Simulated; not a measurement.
# Geometry relaxation of TiSi (part 1 of 2)

System: TiSi (Fm-3m, 2 atoms in the cell).
Method: DFT PBE, scalar-relativistic, plane waves, PAW, no spin polarisation.

The structure was made by swapping elements on the sites of another compound; it need not be a known phase. It belongs to a series of runs on one base structure; here: C -> Si on all its sites, cell and atoms relaxed. Figures and captions count atoms from 1; the log counts them from 0 in places.

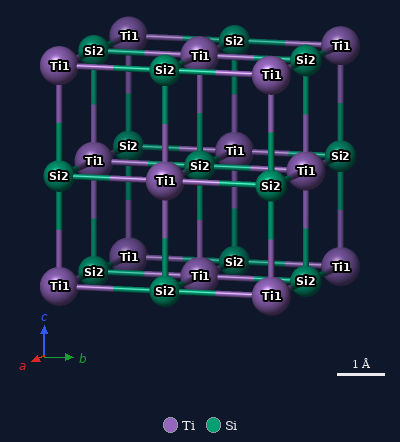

The starting structure (ball-and-stick view of the cell 4 times as large as that of the calculation, set on its symmetry axes, seen slightly off an axis; atoms are numbered from 1 in the order of the input). Near neighbours in the crystal (not all of them lie inside the picture): Ti has 6 Si at 2.38 Å; Si has 6 Ti at 2.38 Å.

### Summary

```tsv
quantity	value
outcome	converged
space group (tolerance 0.01 Å)	Fm-3m (225)
electrons treated	16
free energy	−3136.3614 eV
Fermi energy	11.162 eV
gap on the k-point mesh	none (metallic)
pressure	0.40 GPa
final volume	32.89 Å³
largest force (length of the vector) at the end	under 0.001 eV/Å
final cell	a = 3.597 Å, b = 3.597 Å, c = 3.597 Å, α = 60.00°, β = 60.00°, γ = 60.00°
hardware	1 thread of Arm Neoverse V2, 24 GiB of memory available, shared host
wall time	3.4 s
peak memory	0.29 GiB
```

### Input file
```yaml
crystal:
  lattice:
    - [0.0, 2.3760076186, 2.3760076186]
    - [2.3760076186, 0.0, 2.3760076186]
    - [2.3760076186, 2.3760076186, 0.0]
  atoms:
    - { symbol: Ti, position: [0.0, 0.0, 0.0] }
    - { symbol: Si, position: [0.5, 0.5, 0.5] }
basis:
  ecutwfc: 420
kpoints:
  mp_grid: { grid: [8, 8, 8] }
hamiltonian:
  xc: pbe
scf:
  occupations: { method: gaussian, width: 0.1 }
output:
  forces: true
  stress: true
  eigenvalues: true
relax:
  adjacent_minimum: "off"
  f_tol: 0.05
  max_steps: 60
  cell: { stress_tol: 0.5 }
```

Launched with:
```bash
dft run input.yaml --threads 1 --pin off --max-ram 2560MiB --backend cpu --events-out ev --progress --plain --runs-dir out
```

### Output
```
Engine: dft, aarch64-unknown-linux-gnu
Pseudopotentials: kind: paw
Pseudopotential: Ti, paw, valence charge 12, recommended cutoff 420 eV (normal), Ti.paw
Pseudopotential: Si, paw, valence charge 4, recommended cutoff 420 eV (normal), Si.paw
Functional definition: PBE
  parameter kappa = 0.804
  parameter beta = 0.06672455060314922
  exchange = pbe_x(kappa = kappa, mu = beta*pi^2/3)
  correlation = pbe_c(beta = beta)
Crystal: 2 atoms, lattice volume = 26.827 Å³
Basis set: ecut = 420 eV, 531 PW (Γ), exchange–correlation on 48×48×48 points (8 copies of the dense FFT grid, shifted against one another)
Bands: 12, of which v1, the nominal top of the filled ones, is band 8 counted from 1 (7 counted from 0)
Symmetry: 48 space group operations
Space group: Fm-3m (ITA 225), of the structure as read, at distance tolerance 3.0e-5 Å
k-points: 29 of 512
Non-local potential: Ti, projectors of the file, l = 0: 3, l = 1: 2, l = 2: 3, l = 3: 1
Non-local potential: Si, projectors of the file, l = 0: 2, l = 1: 2, l = 2: 2
PAW form: soft (Blöchl's): semilocal exchange-correlation on the pseudo side does not see the compensation charge
PAW one-centre angular grid: Ti, 590 points (default); XC on 64 Gauss nodes
PAW one-centre angular grid: Si, 110 points (default); XC on 64 Gauss nodes
Initial density: superposition of atomic densities (neutral atoms: chi_scale 0, normalization atom), corrected by the library's trained network
Initial wavefunctions: pseudopotential atomic-orbital guess
Functional: x = pbe(κ = 0.804, μ = 0.2195149727645171), c = pbe(β = 0.06672455060314922)
SCF iter   1: F=—  HF=-3135.787014 eV  |F-HF|=—  |Δ(HF+E_count)|=         —  Δρ=6.28e-3  dr2=9.19e-3  ethr=1.77e-3  ⟨swp⟩=5.0  Hψ=1924  notcnv=0
preconditioner: auto → none  [insulator: Δε(μ)=0.352 eV  Ē_g=6.729 eV  σ=0.100 eV  W_gap=0.78  n_scr=8 (ndim 8)  ℏωp=20.3 eV  f_vac=0.000  D(μ)=0.25/eV (n_scr^D=0)  ε∞_Penn≈10.1]
SCF iter   2: F=—  HF=-3135.784934 eV  |F-HF|=—  |Δ(HF+E_count)|=   2.08e-3  Δρ=2.82e-3  dr2=1.39e-3  ethr=5.75e-5  ⟨swp⟩=1.0  Hψ=580  notcnv=0
SCF iter   3: F=—  HF=-3135.784716 eV  |F-HF|=—  |Δ(HF+E_count)|=   2.18e-4  Δρ=3.02e-4  dr2=6.19e-6  ethr=8.69e-6  ⟨swp⟩=2.0  Hψ=446  notcnv=0
SCF iter   4: F=—  HF=-3135.784709 eV  |F-HF|=—  |Δ(HF+E_count)|=   6.89e-6  Δρ=1.70e-5  dr2=4.62e-8  ethr=3.87e-8  ⟨swp⟩=1.7  Hψ=418  notcnv=0
iter 5 did not close the SCF: its close was put off for the readings that it lacked (scf_convergence_deferred on its scf_iter line)
SCF iter   5: F=-3135.784709 eV  HF=-3135.784709 eV  |F-HF|=3.05e-9  |Δ(HF+E_count)|=   7.44e-9  Δρ=5.43e-6  dr2=4.64e-9  ethr=2.89e-10  ⟨swp⟩=2.0  Hψ=579  notcnv=0
SCF iter   6: F=-3135.784709 eV  HF=-3135.784709 eV  |F-HF|=1.46e-11  |Δ(HF+E_count)|=  4.38e-10  Δρ=5.28e-7  dr2=2.06e-11  ethr=2.90e-11  ⟨swp⟩=1.4  Hψ=1067  notcnv=0
SCF 1 converged in 6 iterations: F = -3135.784709 eV  dr2 = 2.06e-11
  greatest PAW one-centre occupation: 0.999 electrons in one spin orbital (limit 2), on the Ti atom at site 0 (counted from 0), in its partial waves of l = 0
relax step   1: F+E_penalty+E_count = -3135.78470949 eV  Δ(F+E_penalty+E_count) = +0.000e0 eV  max|allowed force component| = 1.052e-30 eV/Å  Δτ_max = 0.0000 Å  P = +35.302 GPa  Ω = 26.827 Å³  (6 SCF iters, dr2 threshold 1.00e-7 eV, accepted)
Crystal: 2 atoms, lattice volume = 30.892 Å³
Basis set: ecut = 420 eV, 609 PW (Γ), exchange–correlation on 48×48×48 points (8 copies of the dense FFT grid, shifted against one another)
Initial density: handed on by an earlier stage of this run
Initial wavefunctions: those handed on with the density
iter 1 solved again at ethr=2.43e-5 eV; its pass at ethr=3.10e-3 eV (dr2=3.88e-3 eV) is discarded
SCF iter   1: F=—  HF=-3136.305520 eV  |F-HF|=—  |Δ(HF+E_count)|=         —  Δρ=4.42e-3  dr2=3.76e-3  ethr=2.43e-5  ⟨swp⟩=1.0  Hψ=2453  notcnv=0
preconditioner: auto → none  [insulator: Δε(μ)=0.184 eV  Ē_g=6.001 eV  σ=0.100 eV  W_gap=0.54  n_scr=8 (ndim 8)  ℏωp=18.9 eV  f_vac=0.000  D(μ)=0.26/eV (n_scr^D=0)  ε∞_Penn≈10.9]
SCF iter   2: F=—  HF=-3136.305734 eV  |F-HF|=—  |Δ(HF+E_count)|=   2.14e-4  Δρ=2.06e-3  dr2=6.79e-4  ethr=2.35e-5  ⟨swp⟩=1.5  Hψ=399  notcnv=0
SCF iter   3: F=—  HF=-3136.305966 eV  |F-HF|=—  |Δ(HF+E_count)|=   2.31e-4  Δρ=2.12e-4  dr2=7.96e-6  ethr=4.24e-6  ⟨swp⟩=2.3  Hψ=459  notcnv=0
SCF iter   4: F=—  HF=-3136.305968 eV  |F-HF|=—  |Δ(HF+E_count)|=   2.38e-6  Δρ=2.77e-5  dr2=7.27e-8  ethr=4.98e-8  ⟨swp⟩=2.8  Hψ=568  notcnv=0
iter 5 did not close the SCF: its close was put off for the readings that it lacked (scf_convergence_deferred on its scf_iter line)
SCF iter   5: F=-3136.305968 eV  HF=-3136.305968 eV  |F-HF|=1.05e-9  |Δ(HF+E_count)|=   4.80e-9  Δρ=3.24e-6  dr2=1.89e-9  ethr=4.54e-10  ⟨swp⟩=2.9  Hψ=586  notcnv=0
SCF iter   6: F=-3136.305968 eV  HF=-3136.305968 eV  |F-HF|=3.18e-12  |Δ(HF+E_count)|=  3.54e-10  Δρ=1.57e-7  dr2=3.49e-12  ethr=1.18e-11  ⟨swp⟩=1.0  Hψ=1044  notcnv=0
SCF 2 converged in 6 iterations: F = -3136.305968 eV  dr2 = 3.49e-12
relax step   2: F+E_penalty+E_count = -3136.30596809 eV  Δ(F+E_penalty+E_count) = -5.213e-1 eV  max|allowed force component| = 6.245e-31 eV/Å  Δτ_max = 0.0000 Å  P = +8.534 GPa  Ω = 30.892 Å³  energy of the carried Pulay correction = -7.936e-4 eV  (6 SCF iters, dr2 threshold 2.00e-7 eV, accepted)
Crystal: 2 atoms, lattice volume = 32.457 Å³
iter 1 solved again at ethr=1.23e-6 eV; its pass at ethr=3.10e-3 eV (dr2=1.97e-4 eV) is discarded
SCF iter   1: F=—  HF=-3136.354808 eV  |F-HF|=—  |Δ(HF+E_count)|=         —  Δρ=1.20e-3  dr2=1.96e-4  ethr=1.23e-6  ⟨swp⟩=1.5  Hψ=2618  notcnv=0
preconditioner: auto → none  [metal: Δε(μ)=0.097 eV  Ē_g=5.751 eV  σ=0.100 eV  W_gap=0.45  n_scr=8 (ndim 8)  ℏωp=18.4 eV  f_vac=0.000  D(μ)=0.31/eV (n_scr^D=0)]
SCF iter   2: F=—  HF=-3136.354819 eV  |F-HF|=—  |Δ(HF+E_count)|=   1.07e-5  Δρ=6.20e-4  dr2=5.19e-5  ethr=1.22e-6  ⟨swp⟩=1.0  Hψ=353  notcnv=0
SCF iter   3: F=—  HF=-3136.354834 eV  |F-HF|=—  |Δ(HF+E_count)|=   1.53e-5  Δρ=3.53e-5  dr2=2.41e-7  ethr=3.24e-7  ⟨swp⟩=2.0  Hψ=464  notcnv=0
iter 4 did not close the SCF: its close was put off for the readings that it lacked (scf_convergence_deferred on its scf_iter line)
SCF iter   4: F=-3136.354834 eV  HF=-3136.354834 eV  |F-HF|=3.80e-8  |Δ(HF+E_count)|=   8.01e-8  Δρ=1.14e-5  dr2=3.71e-8  ethr=1.50e-9  ⟨swp⟩=2.1  Hψ=567  notcnv=0
iter 5 did not close the SCF: its close was put off for the readings that it lacked (scf_convergence_deferred on its scf_iter line)
SCF iter   5: F=-3136.354834 eV  HF=-3136.354834 eV  |F-HF|=1.03e-10  |Δ(HF+E_count)|=   1.05e-8  Δρ=1.85e-6  dr2=5.06e-10  ethr=2.32e-10  ⟨swp⟩=3.0  Hψ=576  notcnv=0
SCF iter   6: F=-3136.354834 eV  HF=-3136.354834 eV  |F-HF|=9.09e-13  |Δ(HF+E_count)|=  1.40e-10  Δρ=7.67e-8  dr2=1.99e-12  ethr=3.17e-12  ⟨swp⟩=1.0  Hψ=974  notcnv=0
SCF 3 converged in 6 iterations: F = -3136.354834 eV  dr2 = 1.99e-12
relax step   3: F+E_penalty+E_count = -3136.35483389 eV  Δ(F+E_penalty+E_count) = -4.887e-2 eV  max|allowed force component| = 4.437e-31 eV/Å  Δτ_max = 0.0000 Å  P = +1.774 GPa  Ω = 32.457 Å³  energy of the carried Pulay correction = -1.070e-3 eV  (6 SCF iters, dr2 threshold 2.00e-7 eV, accepted)
Crystal: 2 atoms, lattice volume = 32.895 Å³
Basis set: ecut = 420 eV, 645 PW (Γ), exchange–correlation on 48×48×48 points (8 copies of the dense FFT grid, shifted against one another)
iter 1 solved again at ethr=1.36e-7 eV; its pass at ethr=3.10e-3 eV (dr2=2.18e-5 eV) is discarded
SCF iter   1: F=—  HF=-3136.357342 eV  |F-HF|=—  |Δ(HF+E_count)|=         —  Δρ=3.15e-4  dr2=1.36e-5  ethr=1.36e-7  ⟨swp⟩=2.2  Hψ=2450  notcnv=0
preconditioner: auto → none  [metal: Δε(μ)=0.100 eV  Ē_g=5.688 eV  σ=0.100 eV  W_gap=0.48  n_scr=8 (ndim 8)  ℏωp=18.3 eV  f_vac=0.000  D(μ)=0.33/eV (n_scr^D=0)]
SCF iter   2: F=—  HF=-3136.357342 eV  |F-HF|=—  |Δ(HF+E_count)|=   2.46e-7  Δρ=1.63e-4  dr2=3.56e-6  ethr=8.50e-8  ⟨swp⟩=1.4  Hψ=402  notcnv=0
iter 3 did not close the SCF: its close was put off for the readings that it lacked (scf_convergence_deferred on its scf_iter line)
SCF iter   3: F=-3136.357343 eV  HF=-3136.357343 eV  |F-HF|=5.73e-10  |Δ(HF+E_count)|=   8.31e-7  Δρ=7.55e-6  dr2=8.26e-9  ethr=2.22e-8  ⟨swp⟩=2.0  Hψ=463  notcnv=0
iter 4 did not close the SCF: its close was put off for the readings that it lacked (scf_convergence_deferred on its scf_iter line)
SCF iter   4: F=-3136.357343 eV  HF=-3136.357343 eV  |F-HF|=1.35e-10  |Δ(HF+E_count)|=   7.94e-9  Δρ=1.42e-6  dr2=2.95e-10  ethr=5.16e-11  ⟨swp⟩=2.1  Hψ=583  notcnv=0
iter 5 did not close the SCF: its close was put off for the readings that it lacked (scf_convergence_deferred on its scf_iter line)
SCF iter   5: F=-3136.357343 eV  HF=-3136.357343 eV  |F-HF|=4.91e-11  |Δ(HF+E_count)|=  3.82e-11  Δρ=4.83e-7  dr2=5.52e-11  ethr=1.84e-12  ⟨swp⟩=2.0  Hψ=580  notcnv=0
SCF iter   6: F=-3136.357343 eV  HF=-3136.357343 eV  |F-HF|=0.00e0  |Δ(HF+E_count)|=  1.32e-11  Δρ=2.18e-8  dr2=8.31e-14  ethr=1.00e-12  ⟨swp⟩=1.0  Hψ=878  notcnv=0
SCF 4 converged in 6 iterations: F = -3136.357343 eV  dr2 = 8.31e-14
relax step   4: F+E_penalty+E_count = -3136.35734308 eV  Δ(F+E_penalty+E_count) = -2.509e-3 eV  max|allowed force component| = 4.109e-31 eV/Å  Δτ_max = 0.0000 Å  P = +0.135 GPa  Ω = 32.895 Å³  energy of the carried Pulay correction = -1.145e-3 eV  (6 SCF iters, dr2 threshold 2.00e-7 eV, accepted)
Basis set: ecut = 420 eV, 645 PW (Γ), exchange–correlation on 50×50×50 points (8 copies of the dense FFT grid, shifted against one another)
Initial wavefunctions: pseudopotential atomic-orbital guess (no wavefunctions were taken with the density)
iter 1 solved again at ethr=3.07e-8 eV; its pass at ethr=3.10e-3 eV (dr2=4.91e-6 eV) is discarded
SCF iter   1: F=—  HF=-3136.361244 eV  |F-HF|=—  |Δ(HF+E_count)|=         —  Δρ=4.81e-4  dr2=3.41e-6  ethr=3.07e-8  ⟨swp⟩=2.9  Hψ=2835  notcnv=0
preconditioner: auto → none  [metal: Δε(μ)=0.100 eV  Ē_g=5.688 eV  σ=0.100 eV  W_gap=0.48  n_scr=8 (ndim 8)  ℏωp=18.3 eV  f_vac=0.000  D(μ)=0.34/eV (n_scr^D=0)]
SCF iter   2: F=—  HF=-3136.361376 eV  |F-HF|=—  |Δ(HF+E_count)|=   1.32e-4  Δρ=2.40e-4  dr2=1.07e-6  ethr=2.13e-8  ⟨swp⟩=2.0  Hψ=580  notcnv=0
SCF iter   3: F=—  HF=-3136.361419 eV  |F-HF|=—  |Δ(HF+E_count)|=   4.25e-5  Δρ=1.99e-5  dr2=4.88e-8  ethr=6.66e-9  ⟨swp⟩=2.0  Hψ=580  notcnv=0
SCF iter   4: F=—  HF=-3136.361419 eV  |F-HF|=—  |Δ(HF+E_count)|=   1.98e-7  Δρ=3.91e-6  dr2=2.41e-9  ethr=3.05e-10  ⟨swp⟩=3.0  Hψ=584  notcnv=0
iter 5 did not close the SCF: its close was put off for the readings that it lacked (scf_convergence_deferred on its scf_iter line)
SCF iter   5: F=-3136.361419 eV  HF=-3136.361419 eV  |F-HF|=3.18e-12  |Δ(HF+E_count)|=   6.19e-9  Δρ=1.23e-7  dr2=1.84e-12  ethr=1.50e-11  ⟨swp⟩=2.0  Hψ=451  notcnv=0
SCF iter   6: F=-3136.361419 eV  HF=-3136.361419 eV  |F-HF|=9.09e-13  |Δ(HF+E_count)|=  6.82e-12  Δρ=2.14e-8  dr2=5.13e-14  ethr=1.00e-12  ⟨swp⟩=1.9  Hψ=881  notcnv=0
SCF 5 converged in 6 iterations: F = -3136.361419 eV  dr2 = 5.13e-14
relax step   5: F+E_penalty+E_count = -3136.36141895 eV  Δ(F+E_penalty+E_count) = -4.076e-3 eV  max|allowed force component| = 6.409e-31 eV/Å  Δτ_max = 0.0000 Å  P = +0.395 GPa  Ω = 32.895 Å³  stress off target by 3.95e-1 GPa  SCF on the basis re-selected at this cell (its energy is not comparable with the rows above)  (6 SCF iters)
```
